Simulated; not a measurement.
# Angle-resolved view of trilayer T-CdCl2, part 2 of 4

How far below the vacuum do the levels of trilayer T-CdCl2 lie, and where along the normal do they sit? Spin–orbit coupling is left out of the bands unless a step names it.

DFT, PBEsol, plane-wave PAW, default files, scalar-relativistic.

So far, gap on the k-mesh (eV): step 2 (relaxing the atoms) 3.55.

### 3. Bands by layer (continued)

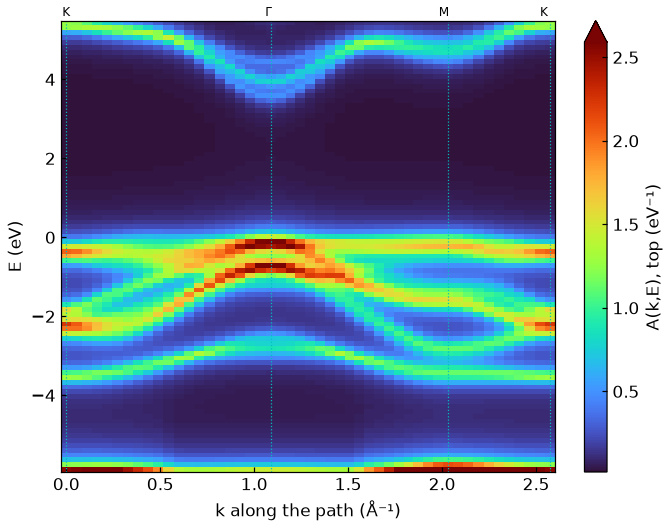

A(k,E), top over k along the path and E. Zero: valence-band maximum.

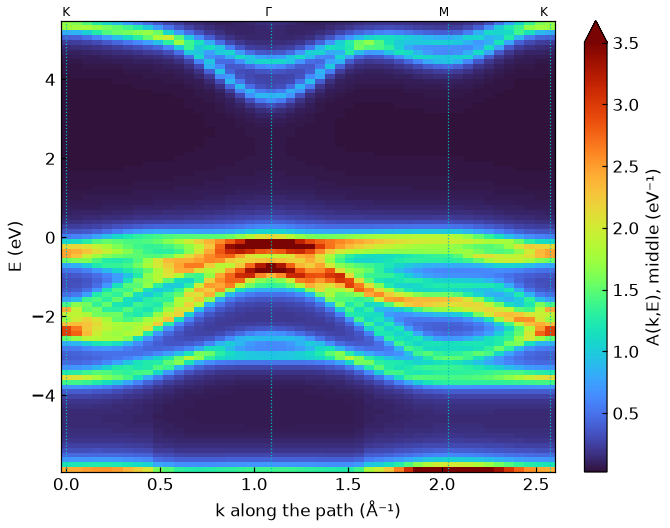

A(k,E), middle over k along the path and E. Zero: valence-band maximum.

Peaks of A(k,E) at the labelled points: for each region the eleven nearest the zero at most, each over 6 % of that point's highest, and the highest may be left out; weight and spread sum the levels within three half widths or 0.3 eV, so near peaks share levels. Peaks of the spectral function, the first 40 of 57 rows:

```
point  weight on  E (eV)  A (1/eV)  weight near the peak  rms spread of levels (eV)
    K      total   -3.52     6.555                     3                      0.023
    K      total   -2.24     10.05                     9                      0.229
    K      total   -1.86     7.966                     6                       0.18
    K      total   -0.36     9.834                     6                       0.09
    K      total    5.36     6.361                     3                      0.002
    K        top    -3.5      1.34                 0.598                      0.005
    K        top   -2.22     2.273                 1.823                      0.213
    K        top   -1.86     1.614                  1.37                      0.179
    K        top   -0.36     2.065                 1.214                      0.084
    K        top    5.38     1.451                 0.684                          0
    K     middle   -3.56     2.132                 0.959                      0.008
    K     middle   -2.38     3.288                 1.746                      0.089
    K     middle   -1.84     2.466                 1.431                      0.166
    K     middle   -0.44     2.493                 1.688                      0.107
    K     middle    -0.3     2.491                 1.688                      0.107
    K     middle    5.36      1.99                 0.937                          0
    Γ      total   -2.78     3.519                     3                      0.194
    Γ      total   -2.56     3.134                     3                      0.194
    Γ      total   -0.76     14.32                     8                      0.153
    Γ      total   -0.16     13.89                     7                      0.061
    Γ      total    3.56     2.513                     2                      0.206
    Γ      total    3.96     2.638                     2                      0.206
    Γ      total    4.44     2.465                     1                          0
    Γ        top   -2.78       0.9                 0.655                       0.17
    Γ        top   -0.74       2.8                 1.302                      0.045
    Γ        top   -0.14     2.787                 1.368                      0.055
    Γ        top    3.56     0.489                 0.509                      0.196
    Γ        top    3.96     0.792                 0.509                      0.196
    Γ        top    4.44     0.454                  0.17                          0
    Γ     middle      -3     1.088                 0.473                      0.046
    Γ     middle   -2.54       0.9                 0.367                       0.06
    Γ     middle    -0.8     3.841                 2.282                      0.158
    Γ     middle   -0.18     4.419                 2.283                      0.065
    Γ     middle    3.56     0.869                 0.408                      0.099
    Γ     middle    4.46     1.088                 0.488                          0
    M      total   -3.44     5.015                     4                      0.217
    M      total   -2.82     4.826                     3                       0.13
    M      total    -1.6      7.89                     6                      0.202
    M      total   -0.22     7.625                     6                      0.188
    M      total    4.54     3.036                     3                      0.193
```

The DOS has structure finer than the step of the table below, so its rows give means over 2 eV, whole bins alone (the curve runs from -15.7 to 8.54 eV). Peaks (eV: height): total -13.2: 31.5, -6.1: 60.1, -0.3: 20.7, 5.0: 9.51; Cl 3p -6.4: 2.82, -1.7: 11.2, -0.3: 19.3, 5.0: 2.79; Cd 4d -6.1: 57.9; Cd 5s -13.6: 0.794, -3.5: 2.55, 5.0: 5.69; Cl 3s -13.2: 30.2.

* holds the states left over by the projection beside any projected weight of its own. The DOS by E, zero at the valence-band maximum; means over each step; values in states/eV/cell:

```
E (eV)  total    Cl 3p    Cd 4d    Cd 5s    Cl 3s   Cd 5p*
   -14   5.58   0.0284    0.105    0.216     5.22  0.00146
   -12  0.421  0.00129   0.0107  0.00104    0.407   9.6e-5
   -10      0        0        0        0        0        0
    -8      0        0        0        0        0        0
    -6   15.0    0.663     14.2   0.0218    0.110   0.0169
    -4   2.53     1.69    0.103    0.646   0.0740   0.0165
    -2   8.21     7.63    0.191    0.125   0.0585    0.209
     0   7.26     6.81    0.386  0.00517  0.00647   0.0500
     2      0        0        0        0        0        0
     4   1.61    0.451  0.00149    0.965   0.0805    0.115
     6   2.31    0.429   8.9e-4    0.852   0.0295    0.998
```

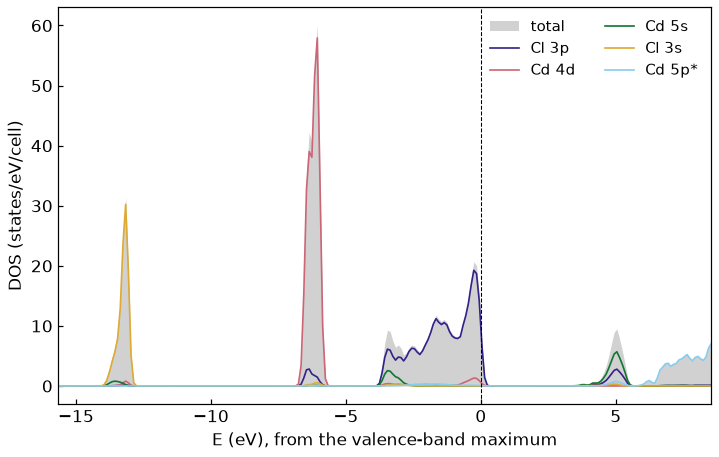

DOS against E.

This run's widths, added to any smearing of the DOS itself: Gaussian 0.1 eV, Lorentzian 0.05 eV plus 0.03 an eV of depth. Table of intensity by binding energy, zero at the valence-band maximum; values in % of the maximum within 13 eV:

```
binding energy (eV)  21.2 eV  100 eV  1486.7 eV  5950 eV
                  0     45.7    41.1       5.65     5.10
                  2     37.3    35.7       3.87     3.58
                  4     2.16    2.20      0.894     1.12
                  6     53.3    62.3       82.9     82.7
                  8    0.712   0.935       1.01     1.08
                 10    0.177   0.547      0.322    0.515
                 12        -    2.59      0.865     2.19
                 14        -    7.24       2.55     7.16
```

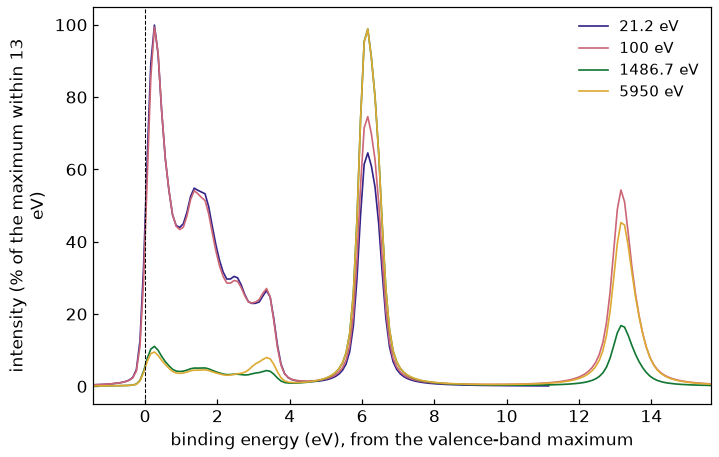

Intensity, plotted against binding energy.

Maxima picked by a test of local sharpness, so broad peaks and shoulders can be missing; peaks within 0.45 eV of a curve's cut are left out. Valence peaks, by row:

```
photon energy (eV)  binding energy (eV)  height (% of the maximum within 13 eV)  main shell  its share (%)
              21.2                6.133                                      65       Cd 4d          89.18
              21.2                3.383                                   26.57       Cl 3p          97.12
              21.2                2.483                                   30.49       Cl 3p          98.43
              21.2                1.583                                   53.76       Cl 3p          99.15
              21.2                1.383                                   54.92       Cl 3p          99.18
              21.2                0.283                                     100       Cl 3p          97.91
               100                13.18                                   54.52       Cl 3s           98.3
               100                6.133                                   75.26       Cd 4d          89.09
               100                3.383                                   27.05       Cl 3p          90.45
               100                2.483                                   29.39       Cl 3p          97.15
               100                1.383                                   54.22       Cl 3p          98.84
               100                0.283                                     100       Cl 3p          97.46
              1487                13.18                                   17.01       Cl 3s          94.57
              1487                6.133                                     100       Cd 4d          98.95
              1487                3.383                                   4.369       Cl 3p          48.12
              1487                0.233                                   11.12       Cl 3p          68.78
              5950                13.18                                   45.97       Cl 3s          97.01
              5950                6.133                                     100       Cd 4d          98.13
              5950                3.383                                   7.989       Cd 5s          53.78
              5950                0.233                                   9.587       Cl 3p          63.79
```

The planar mean, electrostatic potential oscillates, so the rows of the table below give means over windows of 2 Å about each position, cut where the curve ends. Its maxima inside the range that stand out by 2 % of the span (Å: eV): 8.6: -1.50, 9.8: -1.66, 12.0: 7.19, 14.2: -1.61, 15.4: -1.61, 17.6: 7.19, 19.8: -1.66, 21.0: -1.50. Its minima: 8.0: -2.95, 9.2: -2.98, 10.5: -3.08, 13.4: -3.05, 14.8: -3.02, 16.1: -3.05, 19.1: -3.08, 20.4: -2.98, 21.6: -2.95.

From the valence-band maximum. Table of planar mean, electrostatic potential by z; means over each step:

```
z (Å)  planar mean, electrostatic potential (eV)
    0                                       7.84
    2                                       7.84
    4                                       7.83
    6                                       7.45
    8                                      -1.06
   10                                      -2.26
   12                                       5.03
   14                                      -2.31
   16                                      -1.02
   18                                       4.01
   20                                      -2.33
   22                                      0.845
   24                                       7.75
   26                                       7.84
   28                                       7.84
```

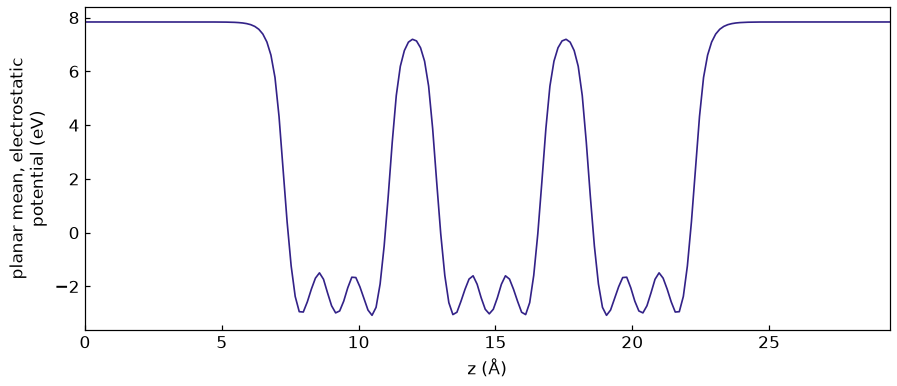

Planar mean, electrostatic potential, plotted against z.

The intensity has structure finer than the step of the table below, so its rows give means over 2 eV, whole bins alone (the curve runs from -15.7 to 1.44 eV). Peaks (eV: height): Cl K-beta -0.4: 99.9; Cl K-beta, E along x -0.4: 90.2; Cl K-beta, E along y -0.4: 90.2; Cl K-beta, E along z -0.4: 119; Cl L2,3 -13.2: 98.6.

Shapes are the site's partial DOS without matrix elements, which overweights lines from ligand s bands. Table of intensity by emission energy less the core level's binding energy, zero at the valence-band maximum; means over each step; values in % of the unpolarised maximum:

```
emission energy less the core level's binding energy (eV)  Cl K-beta  Cl K-beta, E along x  Cl K-beta, E along y  Cl K-beta, E along z  Cl L2,3
                                                      -14      0.425                 0.324                 0.324                 0.627     35.1
                                                      -12      0.465                 0.420                 0.420                 0.553     13.7
                                                      -10      0.658                 0.673                 0.673                 0.627    0.867
                                                       -8       1.80                  1.93                  1.93                  1.52    0.350
                                                       -6       7.01                  7.45                  7.45                  6.13     1.11
                                                       -4       19.5                  20.9                  20.9                  16.8    0.763
                                                       -2       67.6                  70.4                  70.4                  62.0    0.639
                                                        0       60.6                  55.1                  55.1                  71.6    0.121
```

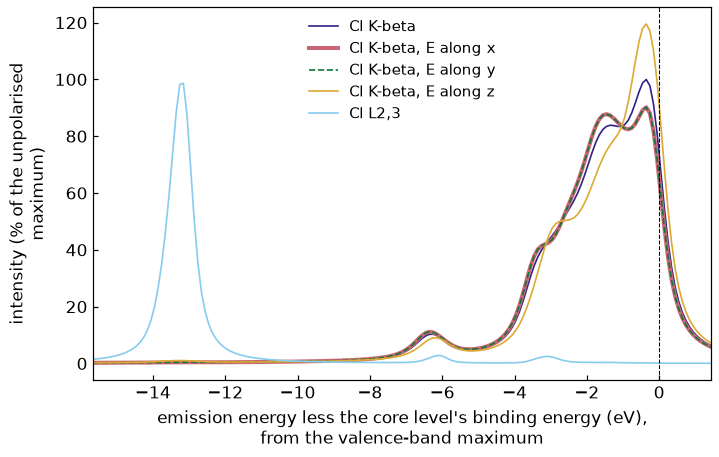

Intensity, plotted against emission energy less the core level's binding energy.

Window up to 8.5 eV. Shell moments, by row:

```
element  shell  occupied states an atom  centre of occupied part (eV)  rms width of occupied part (eV)  centre up to the window's top (eV)  rms width up to the window's top (eV)
     Cl     3s                    1.958                        -12.87                            1.855                              -12.53                                  3.061
     Cl     3p                    5.607                        -1.609                            1.486                              -1.245                                  2.115
     Cd     5s                   0.6769                        -5.497                            4.222                               1.283                                  5.626
     Cd    5p*                    0.196                        -2.053                            1.549                               7.022                                  2.371
     Cd     4d                     9.99                        -6.034                            1.247                              -6.032                                  1.259
```

Shapes are the site's partial DOS without matrix elements, which overweights lines from ligand s bands. Emission peaks, by row:

```
                line  energy (eV)  height (%)
           Cl K-beta       -6.283       10.32
           Cl K-beta       -1.333       83.84
           Cl K-beta       -0.383         100
Cl K-beta, E along x       -6.333       11.13
Cl K-beta, E along x       -1.483       87.76
Cl K-beta, E along x       -0.383       90.22
Cl K-beta, E along y       -6.333       11.13
Cl K-beta, E along y       -1.483       87.76
Cl K-beta, E along y       -0.383       90.22
Cl K-beta, E along z       -6.183       9.063
Cl K-beta, E along z       -0.383       119.6
             Cl L2,3       -13.18         100
```

The spectra weight each projected shell by its atomic cross section (Dirac–Hartree–Slater) and angular factor, for unpolarised light with the analyser at 54.7° from the beam. Broadening, on top of any smearing of the DOS itself: a Gaussian of 0.1 eV and a Lorentzian of 0.05 eV plus 0.03 times the binding energy (full widths), Fermi edge at 300 K. Each atom is damped by exp[−depth/(λ cos θ)], θ = 75° from the normal, λ from the universal curve. Curves are cut 10 eV under the photon energy, above any shell that the free atom's threshold puts out of reach, or at the lower edge of the window: 11.2 eV at 21.2 eV, 15.7 eV at 100 eV, 15.7 eV at 1486.7 eV and 15.7 eV at 5950 eV. A star in tables and legends marks shells that hold the states left over by the projection (0.7 % of the filled ones), a stand-in for orbitals that the files don't project on. Dipole terms alone, which is rough above 3 keV; no background, satellites or final-state effects.

Share of each shell in the spectrum's area (%), by photon energy:

```
shell  21.2 eV  100 eV  1486.7 eV  5950 eV
Cl 3s      0.0    18.8       14.2     31.5
Cl 3p     78.5    60.8       12.5      8.1
Cd 5s      0.0     0.3        0.7      3.1
Cd 4d     21.5    20.1       72.5     57.1
```

Cross sections used, in Mb an electron:

```
shell  21.2 eV  100 eV  1486.7 eV  5950 eV
Cl 3s        -    0.13     0.0012   4.5e-5
Cl 3p      2.7    0.15     3.8e-4   4.0e-6
Cd 5s   0.0084   0.020     3.6e-4   2.6e-5
Cd 4d     0.96   0.086     0.0026   3.2e-5
```

Regions along c: top from 19.7 to 25.8 Å, middle from 12.7 to 16.9 Å.

States with weight above 0.08 nearest the zero at K of the zone, within the window kept, -6.2 to 5.4 eV (levels that the program groups as degenerate share a row):

```
E (eV)  weight, total  weight, top  weight, middle
 -2.40           2.00         0.20            1.07
 -2.38           1.00         0.25            0.22
 -2.22           1.00         0.36            0.02
 -2.19           2.00         0.42            0.43
 -1.85           2.00         0.45            0.31
 -1.83           1.00         0.14            0.67
 -0.49           2.00         0.35            0.82
 -0.40           1.00         0.27            0.01
 -0.34           1.00         0.25            0.05
 -0.27           2.00         0.34            0.80
```

States with weight above 0.08 nearest the zero at Γ of the zone, within the window kept, -6.2 to 5.4 eV (levels that the program groups as degenerate share a row):

```
E (eV)  weight, total  weight, top  weight, middle
 -2.53           1.00         0.22            0.35
 -1.20           1.00         0.19            0.34
 -0.85           2.00         0.16            1.17
 -0.77           2.00         0.49            0.02
 -0.72           1.00         0.29            0.04
 -0.71           2.00         0.36            0.72
 -0.27           1.00         0.14            0.39
 -0.21           2.00         0.30            1.10
 -0.14           2.00         0.60            0.02
 -0.09           2.00         0.32            0.78
```

States with weight above 0.08 nearest the zero at M of the zone, within the window kept, -6.2 to 5.4 eV (levels that the program groups as degenerate share a row):

```
E (eV)  weight, total  weight, top  weight, middle
 -1.59           1.00         0.18            0.38
 -1.57           1.00         0.17            0.41
 -1.37           1.00         0.29            0.02
 -1.17           1.00         0.14            0.40
 -0.57           1.00         0.18            0.39
 -0.31           1.00         0.15            0.49
 -0.27           1.00         0.31            0.02
 -0.17           1.00         0.29            0.01
 -0.06           1.00         0.14            0.44
  0.00           1.00         0.15            0.40
```

The largest force component on a free atom is 0.061 eV/Å. The relaxation held a dispersion term that this run leaves out, so the two needn't agree; the term doesn't enter the levels.

Cost of the run (SCF, states at listed k-points and DOS, PBEsol, CdCl2, 9 atoms, k-mesh 12×12×1, cutoff 420 eV): 19 s of wall time on 4 threads of Arm Neoverse V2, shared host.

[end of part 2 of 4]

[Logs are printed without paths, hosts, clocks, repeated set-up lines and the standing remarks that a program may print on its own settings, such as how far it seeks lower states.]

[Hosts, paths, dates, database ids (printed as entryN), source tags and the programs' standing remarks are cut or masked in the printed files.]

[Maps of the electrostatic potential energy from the program leave out the sawtooth potential of an applied field or a dipole correction, so their vacuum need not be flat; work functions include it.]
